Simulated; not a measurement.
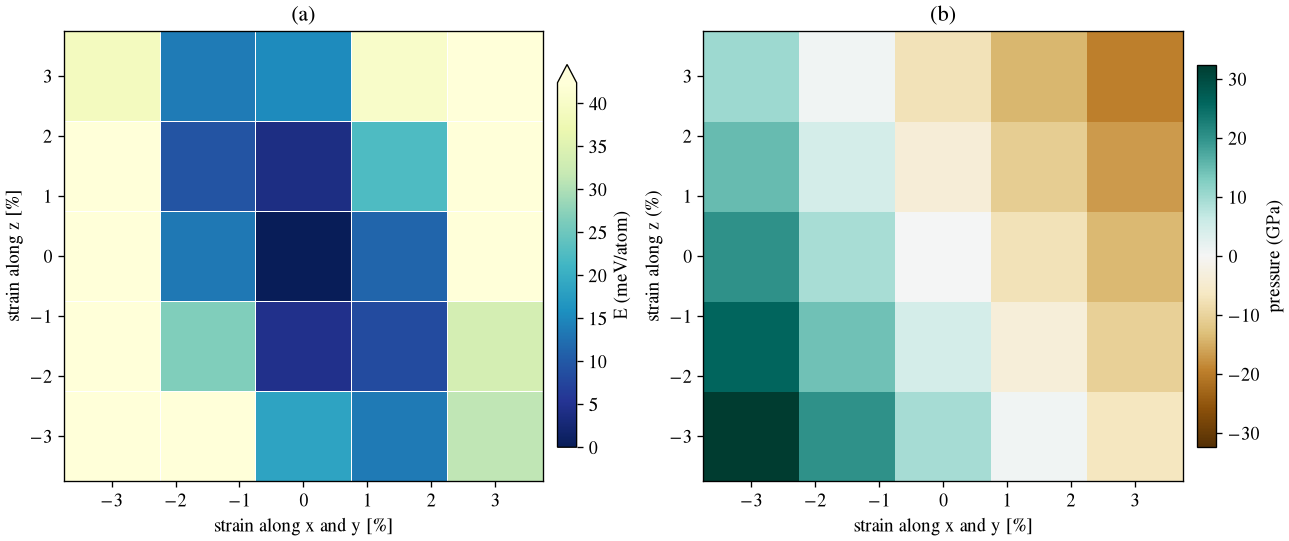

Rh (Fm-3m, No. 225; 1 atom in the cell). The cell is strained homogeneously, by one strain along x and y and another along z, with fractional coordinates fixed (x, y and z along the cube axes). Coordinates scanned: (1) strain along x and y; (2) strain along z. The grid has 5 × 5 points. Energies: meV/atom, counted from the lowest grid point. The reference cell is the one listed in the database, not relaxed at this level. The k-mesh is coarse, so small energy differences aren't converged. All numbers below come from DFT r2SCAN, scalar-relativistic, plane waves, PAW. Settings: cutoff 500 eV, k-mesh 8×8×8 (coarse), gaussian smearing 0.15 eV, no spin polarisation.

Panel (a) is the energy; panel (b) is the computed pressure, in GPa.

Drawn: one coloured cell a grid point, one colour for all values above the top of the scale.

How does the pressure vary over the map, and what is it at the lowest grid point?

Answer. It runs from −19.5 GPa at strain along x and y = 3.0 %, strain along z = 3.0 % to 32.4 GPa at strain along x and y = −3.0 %, strain along z = −3.0 %. At the lowest grid point, strain along x and y = 0.0 %, strain along z = 0.0 %, it is 0.2 GPa.

```csv
"strain along z ↓, strain along x and y →",−3.0,−1.5,0.0,1.5,3.0
3.0,10.3,0.7,−7.4,−14.0,−19.5
1.5,15.0,4.8,−3.8,−11.0,−16.9
0.0,20.2,9.3,0.2,−7.5,−13.9
−1.5,26.0,14.4,4.6,−3.7,−10.6
−3.0,32.4,20.0,9.5,0.7,−6.8
```
